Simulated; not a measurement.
**Geometry relaxation of BC₆₃ (part 1 of 4)**

System: BC₆₃ (defect cell, 64 atoms in the cell).
Method: DFT PBE, scalar-relativistic, plane waves, PAW, spin-polarised.

The structure derives from an entry of the Crystallography Open Database.

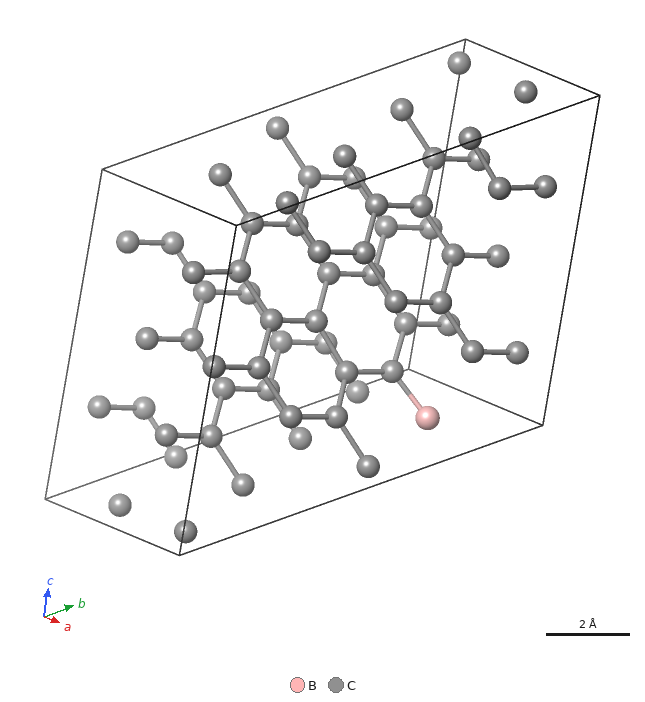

Figure 1. The structure as given in the input (ball-and-stick view of the cell of the calculation, seen slightly off an axis). An atom can appear more than once, as a periodic image. Near neighbours in the periodic cell (some may lie outside the picture): B has 3 C at 1.39 to 1.46 Å; C has 3 C at 1.32 to 1.50 Å; C has 1 B at 1.39 to 1.46 Å and 2 C at 1.38 to 1.44 Å.

### Key numbers

- outcome: converged
- electrons treated: 255
- free energy: −15963.0037 eV
- Fermi energy: 6.470 eV
- net moment of the cell: 0.00 μB
- integrated absolute moment: 0.00 μB
- final volume: 559.67 Å³
- largest force (length of the vector) at the end: 0.023 eV/Å
- hardware: 4 threads of Arm Neoverse V2, 24 GiB of memory available, shared host
- wall time: 2.1 min (CPU time 8.1 min)
- peak memory: 3.1 GiB

### Notes

The program warns: some starting moments were not kept.

### Input file
```yaml
crystal:
  lattice:
    - [0.0, -4.254, -6.696]
    - [-4.912, 4.254, -6.696]
    - [4.912, 4.254, -6.696]
  atoms:
    - { symbol: B, position: [0.6727375415, 0.7964762442, 0.0468185956], spin: 0.5 }
    - { symbol: C, position: [0.418071447, 0.7918525665, 0.2908007129] }
    - { symbol: C, position: [0.166665, 0.791668, 0.541668] }
    - { symbol: C, position: [0.930866974, 0.7824302136, 0.7922555228] }
    - { symbol: C, position: [0.416664, 0.541667, 0.041668] }
    - { symbol: C, position: [0.166664, 0.541667, 0.291668] }
    - { symbol: C, position: [0.916664, 0.541667, 0.541668] }
    - { symbol: C, position: [0.666664, 0.541667, 0.791668] }
    - { symbol: C, position: [0.166665, 0.291668, 0.041668] }
    - { symbol: C, position: [0.916665, 0.291668, 0.291668] }
    - { symbol: C, position: [0.666665, 0.291668, 0.541668] }
    - { symbol: C, position: [0.416665, 0.291668, 0.791668] }
    - { symbol: C, position: [0.916665, 0.041668, 0.041668] }
    - { symbol: C, position: [0.666665, 0.041668, 0.291668] }
    - { symbol: C, position: [0.416665, 0.041668, 0.541668] }
    - { symbol: C, position: [0.166665, 0.041668, 0.791668] }
    - { symbol: C, position: [0.166665, 0.791668, 0.041668] }
    - { symbol: C, position: [0.916665, 0.791668, 0.291668] }
    - { symbol: C, position: [0.666665, 0.791668, 0.541668] }
    - { symbol: C, position: [0.416665, 0.791668, 0.791668] }
    - { symbol: C, position: [0.9140041714, 0.5451620185, 0.0401890305] }
    - { symbol: C, position: [0.6644016101, 0.5393807105, 0.2856094314] }
    - { symbol: C, position: [0.416664, 0.541667, 0.541668] }
    - { symbol: C, position: [0.166664, 0.541667, 0.791668] }
    - { symbol: C, position: [0.666665, 0.291668, 0.041668] }
    - { symbol: C, position: [0.416665, 0.291668, 0.291668] }
    - { symbol: C, position: [0.166665, 0.291668, 0.541668] }
    - { symbol: C, position: [0.916665, 0.291668, 0.791668] }
    - { symbol: C, position: [0.4285056132, 0.0416523128, 0.0386271108] }
    - { symbol: C, position: [0.166665, 0.041668, 0.291668] }
    - { symbol: C, position: [0.916665, 0.041668, 0.541668] }
    - { symbol: C, position: [0.6693916741, 0.0376013688, 0.786371822] }
    - { symbol: C, position: [0.3364550532, 0.9526725259, 0.2109920197] }
    - { symbol: C, position: [0.083334, 0.958332, 0.458333] }
    - { symbol: C, position: [0.8321560283, 0.9572263044, 0.7116590324] }
    - { symbol: C, position: [0.586511549, 0.9556689311, 0.957721377], spin: 0.5 }
    - { symbol: C, position: [0.083335, 0.708332, 0.208332] }
    - { symbol: C, position: [0.833334, 0.708332, 0.458333] }
    - { symbol: C, position: [0.583335, 0.708332, 0.708332] }
    - { symbol: C, position: [0.333335, 0.708332, 0.958332] }
    - { symbol: C, position: [0.836977097, 0.4590283309, 0.2112224774] }
    - { symbol: C, position: [0.583334, 0.458332, 0.458333] }
    - { symbol: C, position: [0.333335, 0.458332, 0.708332] }
    - { symbol: C, position: [0.083335, 0.458332, 0.958332] }
    - { symbol: C, position: [0.583335, 0.208332, 0.208332] }
    - { symbol: C, position: [0.333334, 0.208332, 0.458333] }
    - { symbol: C, position: [0.083335, 0.208332, 0.708332] }
    - { symbol: C, position: [0.833335, 0.208332, 0.958332] }
    - { symbol: C, position: [0.833335, 0.958332, 0.208332] }
    - { symbol: C, position: [0.583334, 0.958332, 0.458333] }
    - { symbol: C, position: [0.333335, 0.958332, 0.708332] }
    - { symbol: C, position: [0.083335, 0.958332, 0.958332] }
    - { symbol: C, position: [0.5836136168, 0.7064542479, 0.2083534381], spin: 0.5 }
    - { symbol: C, position: [0.333334, 0.708332, 0.458333] }
    - { symbol: C, position: [0.083335, 0.708332, 0.708332] }
    - { symbol: C, position: [0.8390522633, 0.7093548838, 0.9572099791], spin: 0.5 }
    - { symbol: C, position: [0.333335, 0.458332, 0.208332] }
    - { symbol: C, position: [0.083334, 0.458332, 0.458333] }
    - { symbol: C, position: [0.833335, 0.458332, 0.708332] }
    - { symbol: C, position: [0.583335, 0.458332, 0.958332] }
    - { symbol: C, position: [0.083335, 0.208332, 0.208332] }
    - { symbol: C, position: [0.833334, 0.208332, 0.458333] }
    - { symbol: C, position: [0.583335, 0.208332, 0.708332] }
    - { symbol: C, position: [0.333335, 0.208332, 0.958332] }
magnetization:
  spin_polarized: true
basis:
  ecutwfc: 420
  fft_grid_basis: typed
kpoints:
  mp_grid: { grid: [2, 2, 2] }
hamiltonian:
  xc: pbe
  pseudopotentials: { kind: paw }
scf:
  occupations: { method: gaussian, width: 0.05 }
output:
  forces: true
  stress: false
  eigenvalues: false
  bader: false
  write_density: false
  volumetric_format: npy
  populations: true
relax:
  adjacent_minimum: "off"
  max_steps: 30
  f_tol: 0.05
```

Launch command:
```bash
dft run input.yaml --threads 4 --pin off --max-ram 10240MiB --backend cpu --events-out ev --progress --plain --runs-dir out
```

### Output
```
settings of this run that can trade accuracy for cost: output.eigenvalues: false. Do not mix this run's numbers with those of runs without the same settings; the input reference describes each key
Engine: dft, aarch64-unknown-linux-gnu
Pseudopotentials: kind: paw
Pseudopotential: B, paw, valence charge 3, recommended cutoff 420 eV (normal), B.paw
Pseudopotential: C, paw, valence charge 4, recommended cutoff 420 eV (normal), C.paw
Functional definition: PBE
  parameter kappa = 0.804
  parameter beta = 0.06672455060314922
  exchange = pbe_x(kappa = kappa, mu = beta*pi^2/3)
  correlation = pbe_c(beta = beta)
Crystal: 64 atoms, lattice volume = 559.669 Å³
Basis set: ecut = 420 eV, 10989 PW (Γ), exchange–correlation on 108×128×128 points (8 copies of the dense FFT grid, shifted against one another)
Bands: 193, of which v1, the nominal top of the filled ones, is band 128 counted from 1 (127 counted from 0)
Symmetry: 1 space group operations
Space group: P1 (ITA 1), of the structure as read, at distance tolerance 8.2e-5 Å
Magnetic group: BNS 1.1 (UNI 1), of the structure as read, at distance tolerance 8.2e-5 Å
k-points: 8
Non-local potential: B, projectors of the file, l = 0: 2, l = 1: 2, l = 2: 1
Non-local potential: C, projectors of the file, l = 0: 2, l = 1: 2, l = 2: 1
PAW form: soft (Blöchl's): semilocal exchange-correlation on the pseudo side does not see the compensation charge
PAW one-centre angular grid: B, 110 points (default); XC on 64 Gauss nodes
PAW one-centre angular grid: C, 110 points (default); XC on 64 Gauss nodes
Starting moments: Σ|m| = 2 μB on 4 of 64 sites
Initial wavefunctions: pseudopotential atomic-orbital guess
Functional: x = pbe(κ = 0.804, μ = 0.2195149727645171), c = pbe(β = 0.06672455060314922)
SCF iter   1: F=—  HF=-15998.367858 eV  |F-HF|=—  |Δ(HF+E_count)|=         —  Δρ=7.00e-2 (↑6.61e-2 ↓7.00e-2)  dr2=9.51e1  dr2_m=2.95e-1  M=0.134 μB ∫|m|=0.395 μB  β_m=0.30  ethr=3.10e-3  ⟨swp⟩=6.8  Hψ=14389  notcnv=0  defer=526
preconditioner: auto → Kerker (q_TF=auto, 2.393 Å⁻¹)  [metal: Δε(μ)=0.030 eV  Ē_g=16.345 eV  σ=0.050 eV  W_gap=0.31  n_scr=132 (ndim 8)  ℏωp=25.1 eV  f_vac=0.000  D(μ)=12.26/eV (n_scr^D=72)]
spin=Collinear: Kerker preconditioning applied to the charge; magnetization (m = ρ↑ − ρ↓) channel mixes plain (no charge-response kernel on spin).
SCF iter   2: F=—  HF=-15984.366356 eV  |F-HF|=—  |Δ(HF+E_count)|=    1.40e1  Δρ=5.18e-2 (↑4.91e-2 ↓5.18e-2)  dr2=5.67e1  dr2_m=1.42e-1  M=0.225 μB ∫|m|=0.408 μB  β_m=0.30  ethr=3.10e-3  ⟨swp⟩=2.9  Hψ=5535  notcnv=0  defer=970
SCF iter   3: F=—  HF=-15960.881737 eV  |F-HF|=—  |Δ(HF+E_count)|=    2.35e1  Δρ=1.18e-2 (↑1.18e-2 ↓1.09e-2)  dr2=2.57e0  dr2_m=7.08e-2  M=0.270 μB ∫|m|=0.388 μB  β_m=0.30  ethr=3.10e-3  ⟨swp⟩=3.1  Hψ=4418  notcnv=0  defer=970
SCF iter   4: F=—  HF=-15961.333157 eV  |F-HF|=—  |Δ(HF+E_count)|=   4.51e-1  Δρ=8.36e-3 (↑8.36e-3 ↓7.87e-3)  dr2=1.38e0  dr2_m=3.93e-2  M=0.226 μB ∫|m|=0.330 μB  β_m=0.30  ethr=1.01e-3  ⟨swp⟩=1.6  Hψ=3571  notcnv=0  defer=966
SCF iter   5: F=—  HF=-15961.674481 eV  |F-HF|=—  |Δ(HF+E_count)|=   3.41e-1  Δρ=4.29e-3 (↑2.68e-3 ↓4.29e-3)  dr2=2.50e-1  dr2_m=2.11e-2  M=0.183 μB ∫|m|=0.280 μB  β_m=0.30  ethr=5.41e-4  ⟨swp⟩=2.0  Hψ=3985  notcnv=0  defer=966
SCF iter   6: F=—  HF=-15961.751540 eV  |F-HF|=—  |Δ(HF+E_count)|=   7.71e-2  Δρ=2.53e-3 (↑2.12e-3 ↓2.53e-3)  dr2=7.00e-2  dr2_m=1.20e-2  M=0.155 μB ∫|m|=0.241 μB  β_m=0.30  ethr=9.81e-5  ⟨swp⟩=2.0  Hψ=4073  notcnv=0  defer=966
SCF iter   7: F=—  HF=-15961.799099 eV  |F-HF|=—  |Δ(HF+E_count)|=   4.76e-2  Δρ=1.56e-3 (↑1.44e-3 ↓1.56e-3)  dr2=2.00e-2  dr2_m=6.95e-3  M=0.130 μB ∫|m|=0.207 μB  β_m=0.30  ethr=2.75e-5  ⟨swp⟩=2.0  Hψ=4328  notcnv=0  defer=966
Mixer restart at iter 7: flushing history
spin-set hold released at iteration 7 (site moments contracting): the magnetisation degrees of freedom join the quasi-Newton model from the next iteration; the mixer history was flushed
SCF iter   8: F=—  HF=-15961.811111 eV  |F-HF|=—  |Δ(HF+E_count)|=   1.20e-2  Δρ=1.21e-3 (↑1.10e-3 ↓1.21e-3)  dr2=1.49e-2  dr2_m=4.10e-3  M=0.111 μB ∫|m|=0.180 μB  β_m=0.65  ethr=7.83e-6  ⟨swp⟩=1.2  Hψ=2304  notcnv=0  defer=966
SCF iter   9: F=—  HF=-15961.828206 eV  |F-HF|=—  |Δ(HF+E_count)|=   1.71e-2  Δρ=2.42e-4 (↑2.42e-4 ↓2.01e-4)  dr2=3.52e-3  dr2_m=9.98e-5  M=0.036 μB ∫|m|=0.071 μB  β_m=0.82  ethr=5.83e-6  ⟨swp⟩=2.0  Hψ=4154  notcnv=0  defer=966
SCF iter  10: F=—  HF=-15961.828175 eV  |F-HF|=—  |Δ(HF+E_count)|=   3.13e-5  Δρ=1.54e-4 (↑1.22e-4 ↓1.54e-4)  dr2=1.43e-3  dr2_m=1.61e-5  M=0.012 μB ∫|m|=0.030 μB  β_m=0.86  ethr=1.38e-6  ⟨swp⟩=2.0  Hψ=3458  notcnv=0  defer=966
SCF iter  11: F=—  HF=-15961.827794 eV  |F-HF|=—  |Δ(HF+E_count)|=   3.81e-4  Δρ=6.86e-5 (↑6.86e-5 ↓5.33e-5)  dr2=1.64e-4  dr2_m=7.81e-6  M=-0.006 μB ∫|m|=0.010 μB  β_m=0.93  ethr=5.61e-7  ⟨swp⟩=2.0  Hψ=3891  notcnv=0  defer=966
SCF iter  12: F=—  HF=-15961.827797 eV  |F-HF|=—  |Δ(HF+E_count)|=   3.35e-6  Δρ=3.26e-5 (↑3.26e-5 ↓3.07e-5)  dr2=3.56e-5  dr2_m=2.18e-6  M=-0.005 μB ∫|m|=0.009 μB  β_m=0.96  ethr=2.45e-8  ⟨swp⟩=2.0  Hψ=8705  notcnv=0
SCF iter  13: F=—  HF=-15961.827800 eV  |F-HF|=—  |Δ(HF+E_count)|=   3.20e-6  Δρ=1.81e-5 (↑1.49e-5 ↓1.81e-5)  dr2=9.64e-6  dr2_m=4.69e-7  M=-0.003 μB ∫|m|=0.005 μB  β_m=0.96  ethr=1.40e-8  ⟨swp⟩=3.0  Hψ=7204  notcnv=0
SCF iter  14: F=-15961.827798 eV  HF=-15961.827799 eV  |F-HF|=1.37e-6  |Δ(HF+E_count)|=   9.65e-7  Δρ=7.87e-6 (↑7.87e-6 ↓6.05e-6)  dr2=2.20e-6  dr2_m=1.32e-7  M=-0.001 μB ∫|m|=0.003 μB  ethr=3.78e-9  ⟨swp⟩=3.0  Hψ=6516  notcnv=0
WARN: the starting moments were not kept: the SCF closed with an absolute magnetisation of 2.7e-3 μB, where they sum to 2 μB in size (4 sites). That is at most 0.1 of that sum. Measured as dr2_m measures the in/out step, that magnetisation stands 2.3e-7 eV from none, at or under the dr2_threshold of 6.3e-5 eV: it is no larger than a step whose dr2_m would equal this threshold. The system may hold no moment; this SCF shows only that its start led to no more than that. To try another start: raise the starting moments (crystal.atoms[].spin, magnetization.per_species, magnetization.initial_magnetization, or on a non-collinear deck that types none of these the spinor_matrix: blocks that start its atoms; where the total moment is fixed, keep their sum and leave initial_magnetization as it is; typed ones take the place of any that the run laid by itself, positive ones on a crystal's lanthanoids without a Hubbard term where scf.initial_density.shell_occupations: [] is typed) or, if the notice of its spin-set hold's release reads "site moments contracting" or "site moments show no strong build", lengthen the hold (scf.mixing.spin_hold: { on: { confirm: 4 } }). Each may lead to a state that holds a moment. A second SCF, from the converged charge density, with the starting moments and any scf.initial_density.shell_occupations laid on it anew, would have followed, and was not run: the deck does not ask for one (magnetization.retry_lost_moments is false, the default). To let it run, set magnetization.retry_lost_moments: true and run the deck again, where that key's refused combinations let it; where memory then withholds it, that run's warning says so.
SCF 1 converged in 14 iterations: F = -15961.827798 eV  dr2 = 2.20e-6
  greatest PAW one-centre occupation: 0.696 electrons in one spin orbital (limit 2), on the C atom at site 35 (counted from 0), in its partial waves of l = 0
relax step   1: F+E_penalty+E_count = -15961.82779791 eV  Δ(F+E_penalty+E_count) = +0.000e0 eV  max|allowed force component| = 5.844e0 eV/Å  Δτ_max = 0.0000 Å  (14 SCF iters, dr2 threshold 6.25e-5 eV, accepted)
Initial density: handed on by an earlier stage of this run
Starting moments: Σ|m| = 2 μB on 4 of 64 sites; this step starts from the density that it was given
Initial wavefunctions: those handed on with the density
iter 1 solved again at ethr=1.84e-4 eV; its pass at ethr=3.10e-3 eV (dr2=4.70e-1 eV) is discarded
SCF iter   1: F=—  HF=-15962.914269 eV  |F-HF|=—  |Δ(HF+E_count)|=         —  Δρ=5.18e-3 (↑5.01e-3 ↓5.18e-3)  dr2=4.65e-1  dr2_m=9.28e-4  M=-0.011 μB ∫|m|=0.026 μB  β_m=0.30  ethr=1.84e-4  ⟨swp⟩=1.0  Hψ=11560  notcnv=0  defer=958
preconditioner: auto → Kerker (q_TF=auto, 2.393 Å⁻¹)  [metal: Δε(μ)=0.034 eV  Ē_g=15.731 eV  σ=0.050 eV  W_gap=0.37  n_scr=132 (ndim 8)  ℏωp=25.1 eV  f_vac=0.003  D(μ)=6.35/eV (n_scr^D=24)]
spin=Collinear: Kerker preconditioning applied to the charge; magnetization (m = ρ↑ − ρ↓) channel mixes plain (no charge-response kernel on spin).
SCF iter   2: F=—  HF=-15962.849389 eV  |F-HF|=—  |Δ(HF+E_count)|=   6.49e-2  Δρ=3.65e-3 (↑3.52e-3 ↓3.65e-3)  dr2=2.33e-1  dr2_m=5.14e-4  M=-0.009 μB ∫|m|=0.021 μB  β_m=0.64  ethr=1.82e-4  ⟨swp⟩=1.9  Hψ=2280  notcnv=0  defer=958
SCF iter   3: F=—  HF=-15962.784014 eV  |F-HF|=—  |Δ(HF+E_count)|=   6.54e-2  Δρ=3.34e-4 (↑3.18e-4 ↓3.34e-4)  dr2=3.00e-3  dr2_m=6.96e-6  M=-0.005 μB ∫|m|=0.008 μB  β_m=0.62  ethr=9.14e-5  ⟨swp⟩=2.0  Hψ=3809  notcnv=0  defer=958
SCF iter   4: F=—  HF=-15962.782678 eV  |F-HF|=—  |Δ(HF+E_count)|=   1.34e-3  Δρ=1.32e-4 (↑1.28e-4 ↓1.32e-4)  dr2=6.36e-4  dr2_m=1.03e-6  M=-0.004 μB ∫|m|=0.006 μB  β_m=0.81  ethr=1.18e-6  ⟨swp⟩=2.0  Hψ=4330  notcnv=0  defer=962
SCF iter   5: F=—  HF=-15962.782610 eV  |F-HF|=—  |Δ(HF+E_count)|=   6.74e-5  Δρ=4.89e-5 (↑4.79e-5 ↓4.89e-5)  dr2=1.04e-4  dr2_m=8.59e-8  M=-0.002 μB ∫|m|=0.003 μB  β_m=0.91  ethr=2.50e-7  ⟨swp⟩=2.0  Hψ=3781  notcnv=0  defer=962
SCF iter   6: F=-15962.782586 eV  HF=-15962.782601 eV  |F-HF|=1.51e-5  |Δ(HF+E_count)|=   8.92e-6  Δρ=1.93e-5 (↑1.93e-5 ↓1.82e-5)  dr2=3.06e-5  dr2_m=2.88e-8  M=-0.001 μB ∫|m|=0.002 μB  ethr=3.92e-8  ⟨swp⟩=2.0  Hψ=7408  notcnv=0
the starting moments were not kept: the SCF closed with an absolute magnetisation of 1.8e-3 μB, where they sum to 2 μB in size (4 sites). That is at most 0.1 of that sum. Measured as dr2_m measures the in/out step, that magnetisation stands 1.2e-7 eV from none, at or under the dr2_threshold of 1.0e-4 eV: it is no larger than a step whose dr2_m would equal this threshold.
SCF 2 converged in 6 iterations: F = -15962.782586 eV  dr2 = 3.06e-5
  greatest PAW one-centre occupation: 0.688 electrons in one spin orbital (limit 2), on the C atom at site 35 (counted from 0), in its partial waves of l = 0
relax step   2: F+E_penalty+E_count = -15962.78258633 eV  Δ(F+E_penalty+E_count) = -9.548e-1 eV  max|allowed force component| = 2.684e0 eV/Å  Δτ_max = 0.0937 Å  (6 SCF iters, dr2 threshold 1.00e-4 eV, accepted)
```
